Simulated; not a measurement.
## PbSe (Clausthalite, Fm-3m): stress along the axis against strain, fitted and tested on a withheld row

System: PbSe (Clausthalite, Fm-3m), 1 Se and 1 Pb in the cell. From the study “PbSe (Clausthalite, Fm-3m) under uniaxial strain along [001]”.

Method: DFT LDA, scalar-relativistic, plane waves, PAW; PAW set soft_1. Settings shared by all rows: cutoff 420 eV, Gaussian occupations, smearing width 0.01 eV. Spin-orbit coupling is left out, which can matter for the heavy elements here. The PAW files were made for PBE; the program adapts parts of them to the functional of the run, but their partial waves stay those of PBE, an approximation that was not tested in this session. Only the zone centre was solved, so an instability at another wavevector cannot show here.

Stress is positive in compression; energies are extrapolated to zero smearing, and E0 is that at rest; imaginary frequencies occur in the series; the edges not held and the atoms are relaxed in each cell; all runs use 12×12×12 k points and Gaussian smearing of 0.01 eV.

Results; the value marked ? is withheld:

| strain (%) | stress along the axis (GPa) |
| --- | --- |
| -4 | 7.61 |
| -3 | ? |
| -2 | 3.33 |
| -1 | 1.59 |
| 0 | 0.00 |
| 1 | -1.40 |
| 2 | -2.63 |
| 3 | -3.70 |
| 4 | -4.63 |

**Question.** Choose a law, fit it, and give the withheld stress along the axis (strain = -3 %).

**Law.** Hooke's law makes the stress proportional to the strain at first, and higher-order elasticity bends the line, so a cubic is fitted; stress is positive in compression. In symbols, σ = c0 + c1 x + c2 x² + c3 x³, x in %, with stress along the axis in GPa.

**Fit.** Least squares on 8 rows gives c0 = -0.0077421, c1 = -1.4822, c2 = 0.093318 and c3 = -0.0029918.

| strain (%) | computed | fit | computed − fit |
| --- | --- | --- | --- |
| -4 | 7.61 | 7.606 | 0.004 |
| -2 | 3.33 | 3.354 | -0.024 |
| -1 | 1.59 | 1.571 | 0.019 |
| 0 | 0.00 | -0.008 | 0.008 |
| 1 | -1.40 | -1.400 | 0.000 |
| 2 | -2.63 | -2.623 | -0.007 |
| 3 | -3.70 | -3.695 | -0.005 |
| 4 | -4.63 | -4.635 | 0.005 |

The slope at zero strain gives a Young’s modulus of −100 c1 = 148 GPa along [001].

**Prediction.** At strain = -3 % the law predicts 5.359 GPa. The computed value is 5.35 GPa, 0.009 below the prediction (0.2 % of it). The row lies between fitted rows, so this is an interpolation. The miss is about equal to the rms residual of the fit, 0.012.

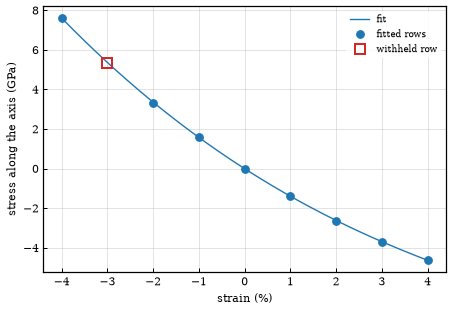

The rows, the fitted law and the withheld row.

Measured cost of this study's runs, whether or not they are used above (LDA, PbSe, 2 atoms, cutoff 420 eV), all on 4 threads of AMD EPYC (Zen 3), shared host:

| run | k-mesh | runs | wall time |
| --- | --- | --- | --- |
| cell relaxation | 10×10×10 | 1 | 20 s |
| cell relaxation | 12×12×12 | 9 | 20 to 27 s each |
| DFPT phonons | 12×12×12 | 9 | 63 to 93 s each |

[Hosts, paths, dates, database ids (printed as entryN), source tags and the programs' standing remarks are cut or masked in the printed files.]
